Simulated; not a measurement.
## MnO (Manganosite): exchange against the Hubbard U, a fit and a prediction

How does one exchange coupling of MnO (Manganosite) follow the Hubbard U? One row of the series is withheld as a test of the fit.

Calculated with an electronic-structure code; PBEsol with U = 4 eV on Mn d; plane-wave spin-polarised DFT, collinear, default PAW files, exchange couplings from one run's states.

**1. Set-up**

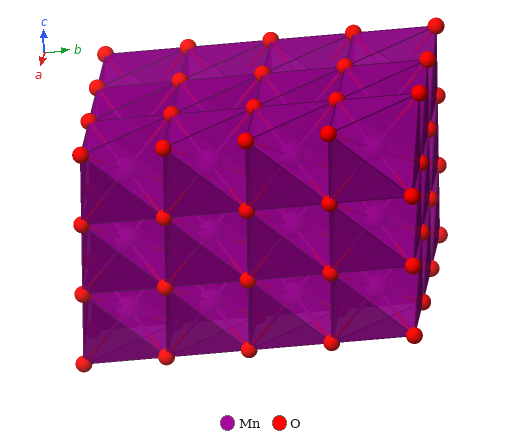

Start, viewed slightly off an axis; manganese purple, oxygen red. 2×3×1 cells are drawn. Some periodic images of atoms are drawn too.

**2. The reference run**

input.yaml

```yaml
crystal:
  lattice:
    - [0.0, 2.223, 2.223]
    - [2.223, 0.0, 2.223]
    - [4.446, 4.446, 0.0]
  atoms:
    - { symbol: Mn, position: [0.0, 0.0, 0.0], spin: 4.2 }
    - { symbol: Mn, position: [0.0, 0.0, 0.5], spin: -4.2 }
    - { symbol: O, position: [0.5, 0.5, 0.25] }
    - { symbol: O, position: [0.5, 0.5, 0.75] }
magnetization:
  spin_polarized: true
kpoints:
  mp_grid: { grid: [10, 10, 5] }
  band_path:
    path:
      - [0.0, 0.0, 0.0]
      - [0.0, 0.0, -0.5]
      - [0.3125, 0.625, 0.125]
      - [0.3125, 0.6875, 0.5]
      - [0.5, 0.5, 0.5]
      - [0.0, 0.0, 0.0]
      - [0.34375, 0.6875, 0.6875]
    npoints: 11
hamiltonian:
  xc: pbesol
  hubbard:
    sites: [{ species: Mn, l: d, u_eff: 4.0, starting_ns: occupation_matrices }]
scf:
  occupations: { method: fermi_dirac, width: 0.05 }
  lower_state_search: "off"
output:
  write_bands: true
  eigenstates:
    nscf_kmesh: { grid: [10, 10, 5] }
    top_band: c31
    exchange_couplings: { magnetic: [{ species: Mn }] }
checkpoint:
  read: ground.run
```

Command:

```bash
dft run input.yaml --threads 4 --pin off --max-ram 8192MiB --backend cpu --events-out ev --progress --plain --runs-dir out
```

Numbers of over 12 decimals in the logs are rounded to 6 here.

The program printed:

```text
[...]
k-point 1 ↑: bands = [... 17 lower, 9.7219, 9.7219, 11.3279, 11.3279, 14.0259, 16.1586, 16.4376, 16.4376, ... 6 higher]
  k-point 2 ↑: bands = [... 17 lower, 9.3875, 9.3875, 11.6423, 11.6423, 15.2291, 15.8809, 16.4046, 16.4046, ... 6 higher]
  k-point 57 ↓: bands = [... 17 lower, 9.4220, 9.7801, 10.8354, 11.2809, 16.4872, 16.6220, 16.8816, 17.2369, ... 6 higher]
Occupation matrices written to <dir>
[key lines of the parts left out:]
SCF converged after 12 iterations
Magnetization: -0.0000 μB (21.0000 up, 21.0000 down)
Free energy (F): -8857.408914 eV
Fermi energy:    12.550768 eV
```

Run time: 1.8 min. Hardware: 4 threads of Arm Neoverse V2, shared host; peak memory 1.1 GiB.

The state is antiferromagnetic, the couplings are taken by the formula for constrained moments, and E = −Σ J_ij e_i·e_j over ordered pairs of unit vectors. The series follows the Mn–Mn pairs at 3.14 Å that are the strongest in this run (other pairs at that distance have -3.05 to -3.05 meV and are not followed). The other runs read the same saved state with another U_eff and converge it again.

**3. The series**

| U (eV) | J (meV) | mean-field temperature (K) | largest moment (μB) | cheapest rotation on the mesh | gap |
| --- | --- | --- | --- | --- | --- |
| 0 | -6.63 | 294 | 4.04 | negative | open |
| 2.4 | ? | ? | ? | ? | ? |
| 4 | -3.39 | 115 | 4.23 | not negative | open |
| 5.6 | -2.811 | 74.2 | 4.26 | not negative | open |

The cheapest rotation is the lowest energy of a small turn of the moments; a negative one marks a state that is not the lowest by its couplings. Wanted: J at U = 2.4 eV.

**4. The fit**

As a first guess: antiferromagnetic exchange by virtual hops, direct or through an anion, goes as t²/(U + Δ) in its simplest form, with a hopping t and an offset Δ that U does not change. Then 1/|J| is a straight line in U: 1/|J| = a + b U.

| x = U | y = 1/\|J\| | x − x̄ | y − ȳ | fit |
| --- | --- | --- | --- | --- |
| 0 | 0.1508 | -3.20 | -0.116 | 0.1504 |
| 4 | 0.2950 | 0.800 | 0.0278 | 0.2964 |
| 5.6 | 0.3557 | 2.4 | 0.0886 | 0.3548 |

With x̄ = 3.200 and ȳ = 0.2672, least squares gives b = Σ(x − x̄)(y − ȳ)/Σ(x − x̄)² = 0.03649 and a = ȳ − b x̄ = 0.1504. At x = 2.4 the line gives y = 0.2380, so J = -4.20 meV.

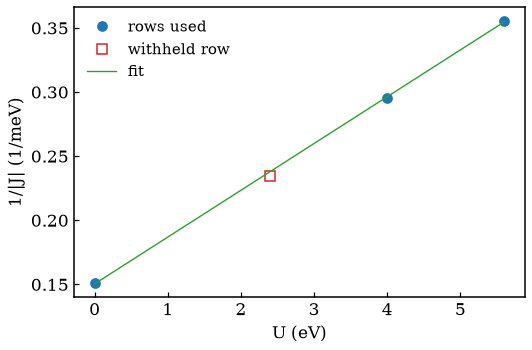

The straight-line fit, with the withheld run beside it.

**5. Results**

* J predicted by the fit: -4.20 meV
* J of the withheld run: -4.26 meV
* mean-field temperature of the withheld run: 170 K
* largest moment of the withheld run: 4.17 μB
* its cheapest rotation and gap: not negative, open

In words: The fit predicts -4.20 meV, and the withheld run gave -4.26 meV: a miss of 1.5 %. The line holds the rows used within 1 % of J. No offset Δ is read from this fit. In 1 of the 4 runs the program gave no Tyablikov temperature (state not lowest). At 0 another pair is stronger than the one followed. Where the cheapest rotation is negative the state is not the lowest by its own couplings, or nearly so, and the mean-field temperature can be that of another order; the fit is made on J alone.

**Limits.** Leaving out the upper third of the empty bands moves the rigid couplings by up to 8.0 % in these runs, a measure of how firm the rows are. Temperatures are mean-field values for classical spins, which lie above the model's own transition. Against total energies, these couplings put the other orders at 16 meV («antiferro q=(0,1/2,1/2) +−», self-consistent 21) and 69 meV («ferro +», self-consistent 70) a magnetic atom above «antiferro q=(0,0,1/2) +−» (free energies at a smearing of 0.05 eV; pairs out to 9.4 Å, the last 1 Å of which moves the sums by up to 0.090 meV; q in fractions of the reciprocal vectors of the smallest cell). The cell is a database entry; whether it is the phase that this substance takes at low temperature was not checked, so the results belong to this structure alone. The program's own search for lower states was off in the run that this rests on.

[Logs and program files are shortened in this print: banners, set-up blocks, solver, clock and traceback lines can be left out without a mark of their own.]

[Logs are printed without paths, hosts, clocks, repeated set-up lines and the standing remarks that a program may print on its own settings, such as how far it seeks lower states.]

[Hosts, paths, dates, database ids (printed as entryN), source tags and the programs' standing remarks are cut or masked in the printed files.]

[Where a cell is said to come from a database of computed structures, the database is the Materials Project.]
